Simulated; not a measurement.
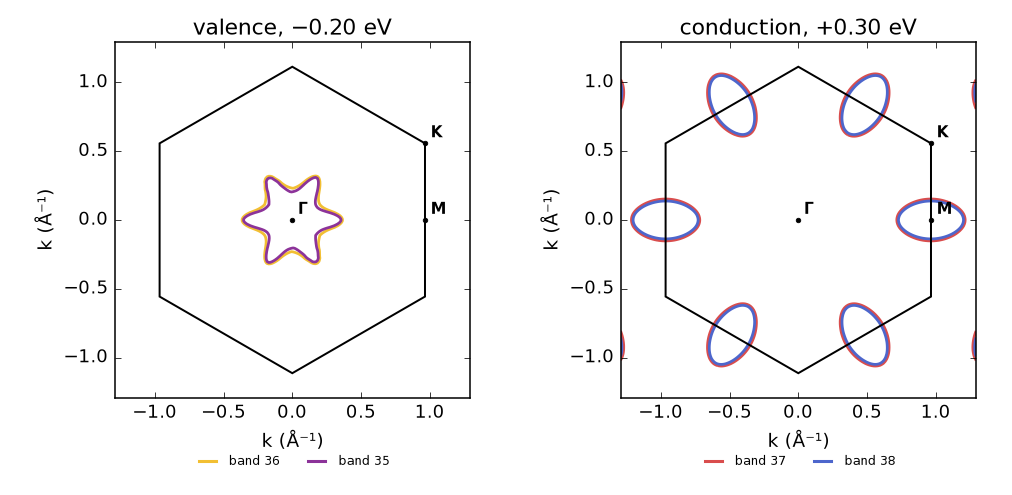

A SnSeS monolayer (space group of the slab cell P3m1): constant-energy contours at both band edges (energies from each edge).

Theory: DFT PBE, spin-orbit coupling, plane waves, PAW; levels and slopes on a k mesh at the converged density. Non-magnetic. k mesh for the levels: 30×30×1. The geometry was not relaxed (largest force 0.3 eV/Å). The cell comes from a database of computed structures, not from a measurement.

Masses come from a second pass at points close to the extrema; at the energies drawn a band may no longer be parabolic.

Is the gap direct or indirect, and how large does the calculation make it?

The gap is indirect, 0.92 eV at this level of theory (semilocal functionals give gaps that are too small, and can reorder valleys that lie close).

Give the valleys and their effective masses.

Valence band (extrema up to 0.20 eV from the edge): one maximum at Γ, mass 0.33 mₑ in all directions. Band 36 forms the valence edge; band 35 meets it there.
Conduction band (extrema up to 0.30 eV from the edge): three equivalent minima at M, principal masses 0.23 and 0.73 mₑ (mean of a spin-orbit pair that splits linearly in k, by up to ±0.20 eV Å along the axes). Band 37 forms the conduction edge; band 38 meets it there.

The run behind this (3 atoms in its input) needed 7.5 min of wall time on one thread of Arm Neoverse V1, with a peak memory of 1.2 GiB. Launch command: `dft run input.yaml --threads 1 --pin off --max-ram 3072MiB --backend cpu --events-out ev --progress --plain --runs-dir out`. The host was shared with other jobs. The program was a development build.
